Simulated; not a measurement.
**Collinear magnetic orders of EuZn2P2**

A self-consistent run ends on one state, which hangs on the start. Several orders of EuZn2P2 are therefore started and their energies compared.

Program: an electronic-structure code. Level of theory: PBE with U = 6 eV on Eu f; plane-wave spin-polarised DFT, collinear, default PAW files, self-consistent single point. Results are calculated unless marked as measured.

**Measured values to reproduce.**

For EuZn2P2, trigonal anti-La2O3 (CaAl2Si2) type (Sn-flux-grown single crystal), “Dipolar Magnetic Interactions and A-type Antiferromagnetic Order in the Zintl Phase Insulator EuZn2P2” (2022, arxiv:2203.12739) gives, by magnetisation versus field: moment (saturation moment per Eu, both field directions) 7 μB [saturation moment in the field-polarised state, not the zero-field ordered moment].

In doubt: couplings from runs with rigid moments are approximate, which bears on exchange couplings and what follows from them.

**1. Set-up**

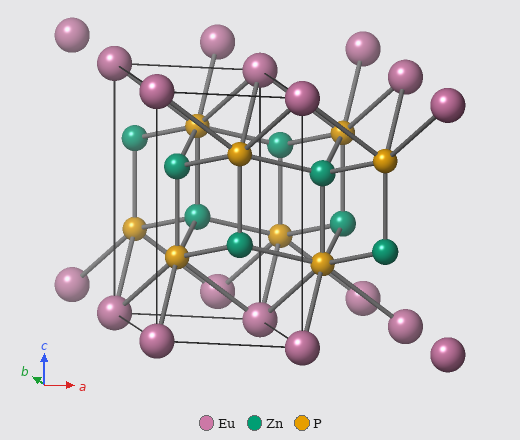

The starting structure, seen slightly off an axis (europium pink, zinc teal, phosphorus orange). 2×2×1 cells are drawn. Bonds to atoms that aren't drawn are left out. Some periodic images of atoms are drawn too.

**2. Start 1: ferro +**

The first start has every moment pointing the same way.

The input, input.yaml:

```yaml
crystal:
  lattice:
    - [4.0641881185, 0.0, 0.0]
    - [-2.0320940593, 3.5196901564, 0.0]
    - [0.0, 0.0, 6.91072704]
  atoms:
    - { symbol: Eu, position: [0.0, 0.0, 0.0], spin: 7.0 }
    - { symbol: Zn, position: [0.66666667, 0.33333333, 0.36594143] }
    - { symbol: Zn, position: [0.33333333, 0.66666667, 0.63405857] }
    - { symbol: P, position: [0.66666667, 0.33333333, 0.72976618] }
    - { symbol: P, position: [0.33333333, 0.66666667, 0.27023382] }
magnetization:
  spin_polarized: true
kpoints:
  mp_grid: { grid: [12, 12, 8] }
hamiltonian:
  xc: pbe
  hubbard: { sites: [{ species: Eu, l: f, u_eff: 6.0 }] }
scf:
  occupations: { method: fermi_dirac, width: 0.1 }
checkpoint:
  write: ground.run
  compress: false
  write_wavefunctions: false
  write_every: 100000
```

Command:

```sh
> dft run input.yaml --threads 4 --pin off --max-ram 8192MiB --backend cpu --events-out ev --progress --plain --runs-dir out
```

Numbers of over 12 decimals in the logs are rounded to 6 here.

The log of the run:

```text
Eu: projections on atomic orbitals take those of the free atom [Kr 4d10] 4f7 5s2 5p6 5d0 6s2, of charge +0.00 (hamiltonian.pseudopotentials.projection_atoms); the dataset's partial waves leave at most 1.0e-3 of an orbital's norm unspanned inside its sphere
Zn: projections on atomic orbitals take those of the free atom [Ar] 3d10 4s2, of charge +0.00 (hamiltonian.pseudopotentials.projection_atoms); the dataset's partial waves leave at most 6.8e-7 of an orbital's norm unspanned inside its sphere
P: projections on atomic orbitals take those of the free atom [Ne] 3s2 3p3, of charge +0.00 (hamiltonian.pseudopotentials.projection_atoms); the dataset's partial waves leave at most 1.0e-7 of an orbital's norm unspanned inside its sphere
Engine: dft, aarch64-unknown-linux-gnu
Pseudopotentials: kind: paw
Pseudopotential: Eu, paw, valence charge 17, recommended cutoff 420 eV (normal), Eu.paw
Pseudopotential: Zn, paw, valence charge 12, recommended cutoff 420 eV (normal), Zn.paw
Pseudopotential: P, paw, valence charge 5, recommended cutoff 420 eV (normal), P.paw
Functional definition: PBE
  parameter kappa = 0.804
  parameter beta = 0.066725
  exchange = pbe_x(kappa = kappa, mu = beta*pi^2/3)
  correlation = pbe_c(beta = beta)
Crystal: 5 atoms, lattice volume = 98.856 Å³
Basis set: ecut = 420 eV, 1955 PW (Γ)
Bands: 39, of which v1, the nominal top of the filled ones, is band 26 counted from 1 (25 counted from 0)
Symmetry: 12 space group operations
Space group: P-3m1 (ITA 164), of the structure as read, at distance tolerance 4.6e-5 Å
Magnetic group: BNS 164.85 (UNI 1315), of the structure as read, at distance tolerance 4.6e-5 Å
k-points: 131 of 1152
Non-local potential: Eu, projectors of the file, l = 0: 3, l = 1: 2, l = 2: 2, l = 3: 3
Non-local potential: Zn, projectors of the file, l = 0: 2, l = 1: 2, l = 2: 3, l = 3: 1
Non-local potential: P, projectors of the file, l = 0: 2, l = 1: 2, l = 2: 2
PAW form: soft (Blöchl's): semilocal exchange-correlation on the pseudo side does not see the compensation charge
PAW one-centre angular grid: Eu, 590 points (default); XC on 64 Gauss nodes
PAW one-centre angular grid: Zn, 590 points (default); XC on 64 Gauss nodes
PAW one-centre angular grid: P, 110 points (default); XC on 64 Gauss nodes
Initial density: superposition of atomic densities (chi_scale 0.1, normalization cell, long waves kept (reshape's long-wave potential 0.15 eV rms))
Initial wavefunctions: pseudopotential atomic-orbital guess
Functional: x = pbe(κ = 0.804, μ = 0.219515), c = pbe(β = 0.066725)
SCF iter   1: F=—  HF=-16918.060089 eV  |F-HF|=—  |Δ(HF+E_count)|=         —  Δρ=3.72e-2 (↑3.72e-2 ↓2.62e-2)  dr2=2.72e0  dr2_m=4.58e-1  M=6.996 μB ∫|m|=7.081 μB  β_m=0.30  ethr=3.10e-3  ⟨swp⟩=6.7  Hψ=50794  notcnv=0  defer=89
preconditioner: auto → Kerker (q_TF=auto, 2.443 Å⁻¹)  [metal: Δε(μ)=0.080 eV  Ē_g=11.964 eV  σ=0.100 eV  W_gap=0.20  n_scr=22 (ndim 8)  ℏωp=26.1 eV  f_vac=0.000  D(μ)=0.20/eV (n_scr^D=0)]
spin=Collinear: Kerker preconditioning applied to the charge; magnetization (m = ρ↑ − ρ↓) channel mixes plain (no charge-response kernel on spin).
SCF iter   2: F=—  HF=-16918.314166 eV  |F-HF|=—  |Δ(HF+E_count)|=   2.54e-1  Δρ=2.46e-2 (↑2.46e-2 ↓1.86e-2)  dr2=1.38e0  dr2_m=2.07e-1  M=6.998 μB ∫|m|=7.108 μB  β_m=0.53  ethr=3.10e-3  ⟨swp⟩=2.7  Hψ=16997  notcnv=0  defer=2
preconditioner: auto → Resta (q_TF=auto, 2.443 Å⁻¹)  ε∞=5.6  [insulator: Δε(μ)=0.487 eV  Ē_g=12.193 eV  σ=0.100 eV  W_gap=0.62  n_scr=22 (ndim 8)  ℏωp=26.1 eV  f_vac=0.000  D(μ)=0.11/eV (n_scr^D=0)  ε∞_Penn≈5.6]
spin=Collinear: Resta preconditioning applied to the charge; magnetization (m = ρ↑ − ρ↓) channel mixes plain (no charge-response kernel on spin).
SCF iter   3: F=—  HF=-16919.179471 eV  |F-HF|=—  |Δ(HF+E_count)|=   8.65e-1  Δρ=1.18e-2 (↑1.18e-2 ↓5.68e-3)  dr2=3.18e-1  dr2_m=2.45e-2  M=7.000 μB ∫|m|=7.181 μB  β_m=0.60  ethr=2.70e-3  ⟨swp⟩=3.1  Hψ=25218  notcnv=0  defer=1
SCF iter   4: F=—  HF=-16919.295950 eV  |F-HF|=—  |Δ(HF+E_count)|=   1.16e-1  Δρ=2.76e-3 (↑2.72e-3 ↓2.76e-3)  dr2=2.34e-2  dr2_m=1.34e-3  M=7.000 μB ∫|m|=7.193 μB  β_m=0.64  ethr=6.24e-4  ⟨swp⟩=3.9  Hψ=28493  notcnv=0  defer=4
SCF iter   5: F=—  HF=-16919.301303 eV  |F-HF|=—  |Δ(HF+E_count)|=   5.35e-3  Δρ=1.73e-3 (↑1.73e-3 ↓1.22e-3)  dr2=6.10e-3  dr2_m=4.48e-4  M=7.000 μB ∫|m|=7.181 μB  β_m=0.68  ethr=4.60e-5  ⟨swp⟩=2.2  Hψ=19984  notcnv=0  defer=1
SCF iter   6: F=—  HF=-16919.304605 eV  |F-HF|=—  |Δ(HF+E_count)|=   3.30e-3  Δρ=1.05e-3 (↑1.05e-3 ↓8.37e-4)  dr2=3.23e-3  dr2_m=1.01e-4  M=7.000 μB ∫|m|=7.177 μB  β_m=0.79  ethr=1.20e-5  ⟨swp⟩=2.1  Hψ=17622  notcnv=0
SCF iter   7: F=—  HF=-16919.305888 eV  |F-HF|=—  |Δ(HF+E_count)|=   1.28e-3  Δρ=2.30e-4 (↑2.30e-4 ↓1.63e-4)  dr2=2.07e-4  dr2_m=5.63e-6  M=7.000 μB ∫|m|=7.178 μB  β_m=0.90  ethr=6.34e-6  ⟨swp⟩=2.3  Hψ=17445  notcnv=0
SCF iter   8: F=—  HF=-16919.306019 eV  |F-HF|=—  |Δ(HF+E_count)|=   1.31e-4  Δρ=1.33e-4 (↑1.33e-4 ↓5.23e-5)  dr2=3.15e-5  dr2_m=2.58e-6  M=7.000 μB ∫|m|=7.180 μB  β_m=0.95  ethr=4.06e-7  ⟨swp⟩=2.0  Hψ=17270  notcnv=0
Initial density: handed on by an earlier stage of this run
iter 1 solved again at ethr=7.17e-8 eV; its pass at ethr=1.96e-6 eV (dr2=3.66e-5 eV) is discarded
SCF iter   1: F=—  HF=-16919.306033 eV  |F-HF|=—  |Δ(HF+E_count)|=         —  Δρ=6.50e-5 (↑6.50e-5 ↓5.25e-5)  dr2=1.71e-5  dr2_m=1.24e-7  M=7.000 μB ∫|m|=7.179 μB  ethr=7.17e-8  ⟨swp⟩=2.1  Hψ=88430  notcnv=0
iteration 1: the SCF starts in the orbital order of the open f shells that the search before it chose, by its bands or by converging an SCF in each of two, with that order's moments; no other order was found more than 0.2 meV higher (one found slightly lower counts as degenerate)
preconditioner: auto → Kerker (q_TF=auto, 2.443 Å⁻¹)  [metal: Δε(μ)=0.228 eV  Ē_g=12.495 eV  σ=0.100 eV  W_gap=0.48  n_scr=22 (ndim 8)  ℏωp=26.1 eV  f_vac=0.011  D(μ)=0.07/eV (n_scr^D=0)]
spin=Collinear: Kerker preconditioning applied to the charge; magnetization (m = ρ↑ − ρ↓) channel mixes plain (no charge-response kernel on spin).
SCF iter   2: F=—  HF=-16919.306063 eV  |F-HF|=—  |Δ(HF+E_count)|=   2.94e-5  Δρ=8.80e-5 (↑8.80e-5 ↓3.23e-5)  dr2=3.71e-5  dr2_m=1.28e-6  M=7.000 μB ∫|m|=7.179 μB  β_m=0.30  ethr=3.36e-8  ⟨swp⟩=2.0  Hψ=16722  notcnv=0
SCF iter   3: F=—  HF=-16919.306058 eV  |F-HF|=—  |Δ(HF+E_count)|=   4.51e-6  Δρ=3.10e-5 (↑3.10e-5 ↓2.42e-5)  dr2=1.79e-5  dr2_m=5.46e-8  M=7.000 μB ∫|m|=7.179 μB  β_m=0.37  ethr=3.36e-8  ⟨swp⟩=1.5  Hψ=11388  notcnv=0
SCF iter   4: F=—  HF=-16919.306056 eV  |F-HF|=—  |Δ(HF+E_count)|=   1.96e-6  Δρ=1.53e-5 (↑1.43e-5 ↓1.53e-5)  dr2=7.33e-6  dr2_m=2.06e-9  M=7.000 μB ∫|m|=7.179 μB  β_m=0.54  ethr=3.36e-8  ⟨swp⟩=1.0  Hψ=10222  notcnv=0
SCF iter   5: F=—  HF=-16919.306055 eV  |F-HF|=—  |Δ(HF+E_count)|=   1.28e-6  Δρ=6.91e-6 (↑6.91e-6 ↓5.32e-6)  dr2=2.93e-7  dr2_m=5.23e-9  M=7.000 μB ∫|m|=7.180 μB  β_m=0.77  ethr=1.44e-8  ⟨swp⟩=1.8  Hψ=11226  notcnv=0
SCF iter   6: F=-16919.306055 eV  HF=-16919.306055 eV  |F-HF|=2.11e-8  |Δ(HF+E_count)|=   4.07e-8  Δρ=2.11e-6 (↑2.11e-6 ↓2.04e-6)  dr2=2.82e-8  dr2_m=4.08e-10  M=7.000 μB ∫|m|=7.180 μB  ethr=1.96e-10  ⟨swp⟩=3.9  Hψ=42472  notcnv=0
SCF 1 converged in 6 iterations: F = -16919.306055 eV  dr2 = 2.82e-8
  greatest PAW one-centre occupation: 1.000 electrons in one spin orbital (limit 2), on the Eu atom at site 0 (counted from 0), in its partial waves of l = 0
SCF converged after 14 iterations (8 of them in the search for the orbital order of the open f shells)
Magnetization: 6.9999 μB (29.0000 up, 22.0000 down)
Absolute magnetization: 7.1812 μB (∫|ρ↑−ρ↓|, with the PAW one-centre terms)
Spin contamination: 0.0163 ħ² per cell (⟨S²⟩ above its minimum at these occupations)
Per-site moments (μB) at R_I (Å): [(6.857186, 1.237051), (-0.00430902, 1.005632), (-0.00430902, 1.005632), (-0.028874, 1.005632), (-0.028874, 1.005632)]
Free energy (F): -16919.306055 eV
Harris-Foulkes:  -16919.306055 eV  (|F-HF|=2.11e-8)
Internal energy: -16919.302865 eV  (E = F + TS)
E sigma→0 (E₀):  -16919.304460 eV
Entropy (-TS):   -0.003190 eV (-0.638 meV/atom)
Fermi energy:    10.120651 eV
--- Per-component energies (eV) ---
  E_band       = 85.770644
  E_kinetic    = 756.819372
  E_local      = -5631.284586  (includes V_loc(G=0)·N_el)
  E_nonlocal   = 1769.819714
  E_hartree    = 2335.780671
  E_xc         = -577.141520
  E_vxc        = -431.761048  (∫ρ·V_xc dr)
  E_hubbard    = 0.168190  (on-site DFT+U / exact-exchange correction)
  E_vhub       = -20.589562  (the Hubbard potential's part of the band-sum identity)
  E_paw        = -11181.580603  (= ΣΔE_a)
  E_vpaw       = -1028.789385  (= ΣTr[D̂ρ^β])
  E_aug_tail   = -0.000734  (compensation charges beyond the density's cutoff)
  E_ewald      = -4391.883370
  E_smearing   = -0.003190  (= −TS)
  E_closure    = -0.000000  (closes the sum)
  Σ components = -16919.306055   (vs F -16919.306055, Δ=0.00e0)
--- Band table (eV; the first three rows and the last of 262) ---
  k-point 0 ↑: bands = [... 22 lower, 8.1539, 8.2549, 8.2739, 8.2739, 10.0171, 10.0764, 10.0764, 10.8955, ... 9 higher]
  k-point 1 ↑: bands = [... 22 lower, 8.1541, 8.2549, 8.3380, 8.3380, 9.6222, 9.9700, 9.9700, 10.7305, ... 9 higher]
  k-point 2 ↑: bands = [... 22 lower, 8.1556, 8.2549, 8.4927, 8.4927, 8.9687, 9.7183, 9.7183, 10.6220, ... 9 higher]
  k-point 130 ↓: bands = [... 22 lower, 12.2406, 12.2406, 14.5879, 14.6563, 14.6563, 14.6619, 16.5429, 16.5429, ... 9 higher]
Occupation matrices written to <dir>
```

It took 31 s on 4 threads of Arm Neoverse V2, shared host; peak memory 1.1 GiB; 1.9 min of CPU time.

The column dr2 measures how far the density is from self-consistency, as an energy; F and HF (Harris–Foulkes) agree once it is small.

Site moment by atom:

```tsv
atom	site moment (μB)
Eu1	6.86
Zn2	0.00
Zn3	0.00
P4	-0.03
P5	-0.03
```

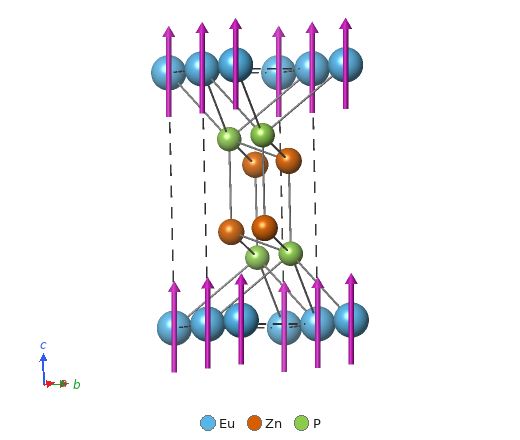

Site moment as arrows, the longest 6.86 μB. Up and down stand for the sign. Arrows give size and sign along the axis of quantisation, drawn up and down the page. Bonds to atoms that aren't drawn are left out. 2×1×1 cells are drawn. Some periodic images of atoms are drawn too.

The run ends ferromagnetic, with moments up to 6.86 μB.

**3. Start 2: antiferro q=(0,1/2,0) +−**

Wavevectors q are in fractions of the reciprocal vectors of the first cell as typed.

Opposed moments come next; the k mesh has the same density, so that energies compare.

This order needs a doubled cell of 10 atoms.

input.yaml, the sections that differ from step 2:

```yaml
crystal:
  lattice:
    - [4.0641881185, 0.0, 0.0]
    - [-4.0641881186, 7.0393803128, 0.0]
    - [0.0, 0.0, 6.91072704]
  atoms:
    - { symbol: Eu, position: [0.0, 0.0, 0.0], spin: 7.0 }
    - { symbol: Eu, position: [0.0, 0.5, 0.0], spin: -7.0 }
    - { symbol: Zn, position: [0.66666667, 0.166666665, 0.36594143] }
    - { symbol: Zn, position: [0.66666667, 0.666666665, 0.36594143] }
    - { symbol: Zn, position: [0.33333333, 0.333333335, 0.63405857] }
    - { symbol: Zn, position: [0.33333333, 0.833333335, 0.63405857] }
    - { symbol: P, position: [0.66666667, 0.166666665, 0.72976618] }
    - { symbol: P, position: [0.66666667, 0.666666665, 0.72976618] }
    - { symbol: P, position: [0.33333333, 0.333333335, 0.27023382] }
    - { symbol: P, position: [0.33333333, 0.833333335, 0.27023382] }
kpoints:
  mp_grid: { grid: [12, 6, 8] }
output:
  write_density: true
  write_potential: true
  elf: true
  volumetric_format: npy
# magnetization, hamiltonian, scf, checkpoint: as in step 2
```

The log of the run:

```text
[...]
Crystal: 10 atoms, lattice volume = 197.712 Å³
Basis set: ecut = 420 eV, 3889 PW (Γ)
Bands: 73, of which v1, the nominal top of the filled ones, is band 51 counted from 1 (50 counted from 0)
Symmetry: 4 space group operations
[...]
k-points: 176 of 576
[...]
Starting magnetic order: antiferromagnet; a translation exchanges its spin sublattices: spin-degenerate at every k-point
[...]
SCF iter   1: F=—  HF=-33836.035572 eV  |F-HF|=—  |Δ(HF+E_count)|=         —  Δρ=3.25e-2 (↑3.25e-2 ↓3.25e-2)  dr2=5.48e0  dr2_m=9.29e-1  M=0.000 μB ∫|m|=13.937 μB  β_m=0.30  ethr=3.10e-3  ⟨swp⟩=6.8  Hψ=123888  notcnv=0  defer=210
[...]
SCF iter   7: F=-33838.600244 eV  HF=-33838.600244 eV  |F-HF|=1.07e-8  |Δ(HF+E_count)|=   5.17e-8  Δρ=2.45e-6 (↑2.45e-6 ↓1.55e-6)  dr2=1.63e-8  dr2_m=3.46e-9  M=-0.000 μB ∫|m|=14.228 μB  ethr=8.78e-11  ⟨swp⟩=6.7  Hψ=108495  notcnv=0
SCF 1 converged in 7 iterations: F = -33838.600244 eV  dr2 = 1.63e-8
[...]
SCF converged after 16 iterations (9 of them in the search for the orbital order of the open f shells)
Magnetization: -0.0000 μB (51.0000 up, 51.0000 down)
Absolute magnetization: 14.2323 μB (∫|ρ↑−ρ↓|, with the PAW one-centre terms)
[...]
Per-site moments (μB) at R_I (Å): [(6.854540, 1.237051), (-6.854544, 1.237051), (0.00160578, 1.005632), (-0.00160557, 1.005632), (-0.00160557, 1.005632), (0.00160578, 1.005632), (-0.00594627, 1.005632), (0.00594677, 1.005632), (0.00594677, 1.005632), (-0.00594627, 1.005632)]
Free energy (F): -33838.600244 eV
[...]
Internal energy: -33838.595791 eV  (E = F + TS)
E sigma→0 (E₀):  -33838.598017 eV
Entropy (-TS):   -0.004453 eV (-0.445 meV/atom)
Fermi energy:    10.124518 eV
[...]
--- Band table (eV; the first three rows and the last of 352) ---
  k-point 0 ↑: bands = [... 47 lower, 8.3497, 9.9078, 9.9119, 9.9142, 10.4136, 10.7708, 11.3250, 11.8539, ... 18 higher]
  k-point 1 ↑: bands = [... 47 lower, 8.4781, 9.5359, 9.8147, 9.8200, 10.4504, 10.7086, 11.7576, 11.9108, ... 18 higher]
  k-point 2 ↑: bands = [... 47 lower, 8.6975, 8.9005, 9.5855, 9.5894, 10.5266, 10.6553, 11.9642, 12.3866, ... 18 higher]
  k-point 175 ↓: bands = [... 47 lower, 8.2809, 8.3090, 8.3347, 8.7496, 11.5919, 11.7583, 11.9906, 12.0388, ... 18 higher]
Occupation matrices written to <dir>
```

It took 4 min on 4 threads; peak memory 3.7 GiB; 16 min of CPU time.

Site moment by atom:

```tsv
atom	site moment (μB)
Eu1	6.85
Eu2	-6.85
Zn3	0.00
Zn4	0.00
Zn5	0.00
Zn6	0.00
P7	-0.01
P8	0.01
P9	0.01
P10	-0.01
```

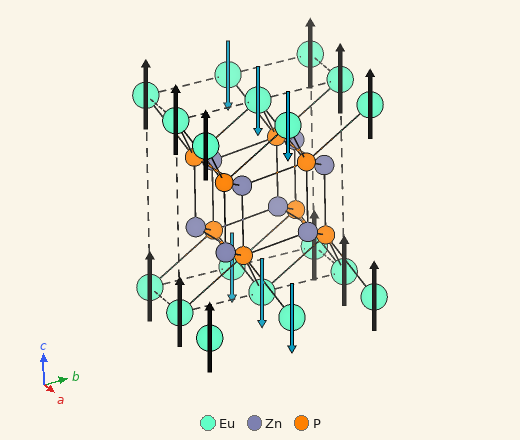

Site moment as arrows, the longest 6.85 μB. Up and down stand for the sign. Arrows give size and sign along the axis of quantisation, drawn up and down the page. The two directions have two colours. Bonds to atoms that aren't drawn are left out. 2×1×1 cells are drawn. Some periodic images of atoms are drawn too.

The run ends antiferromagnetic, with moments up to 6.85 μB, 1.19 meV an atom above the first run in free energy.

**4. Ranking**

Lowest of the starts tried; no proof of the ground state. Ranking, by row:

```tsv
typed order	final state	order kept	energy over the lowest (meV an atom)	energy (meV a magnetic atom)	largest moment (μB)	net moment (μB a cell)	atoms
ferro +	ferromagnetic	yes	0	0	6.857	7	5
antiferro q=(0,1/2,0) +-	antiferromagnetic	yes	1.187	5.933	6.855	0	10
```

**5. Outcome**

```json
{
  "lowest state found": "ferromagnetic (typed ferro +)",
  "largest site moment in that state": "6.86 μB",
  "net moment a cell in that state": "7 μB",
  "next state": "antiferromagnetic, 5.93 meV a magnetic atom higher"
}
```

What this shows: Of the runs that finished, the ferromagnetic state from the start «ferro +» lies lowest, with moments up to 6.86 μB, 5.9 meV a magnetic atom below the next, an antiferromagnetic state. The moments on Eu change by no more than 1 % between the orders, so they keep their size. A coupling run on the lowest state with moments reads a negative rotation (-0.077 meV a cell at q = (0.00, 0.00, -0.50) of its cell, a point of a coarse mesh), so another order, collinear or not, may lie lower; for orders in the ranking the self-consistent energies outweigh this reading.

What this leaves open: Only 2 distinct end states were reached, which is no proof of the ground state: further patterns and wavevectors are not in the ranking. Computed site moments are spin alone, and a bulk measurement is set against the net moment of the parallel state; measured ones hold the orbital part as well. The cell is a computed entry of a database, at its computed volume; whether it is the phase that this substance takes at low temperature was not checked, so the results belong to this structure alone. The 4f shell is half filled, so it carries no orbital moment to first order.

Comparison with the measured values:

| quantity | measured | PBE with U = 6 eV on Eu f |
| --- | --- | --- |
| moment (net of the parallel state, a Eu) (μB) | 7 | 7.00 (-0.0 %) |

Measured values from arxiv:2203.12739 (2022).

How well it matches: The moment matches within 0.05 %. No cell relaxation is part of this session.

[Logs and program files are shortened in this print: banners, set-up blocks, solver, clock and traceback lines can be left out without a mark of their own.]

[Logs are printed without paths, hosts, clocks, repeated set-up lines and the standing remarks that a program may print on its own settings, such as how far it seeks lower states.]

[Hosts, paths, dates, database ids (printed as entryN), source tags and the programs' standing remarks are cut or masked in the printed files.]

[Where a cell is said to come from a database of computed structures, the database is the Materials Project.]
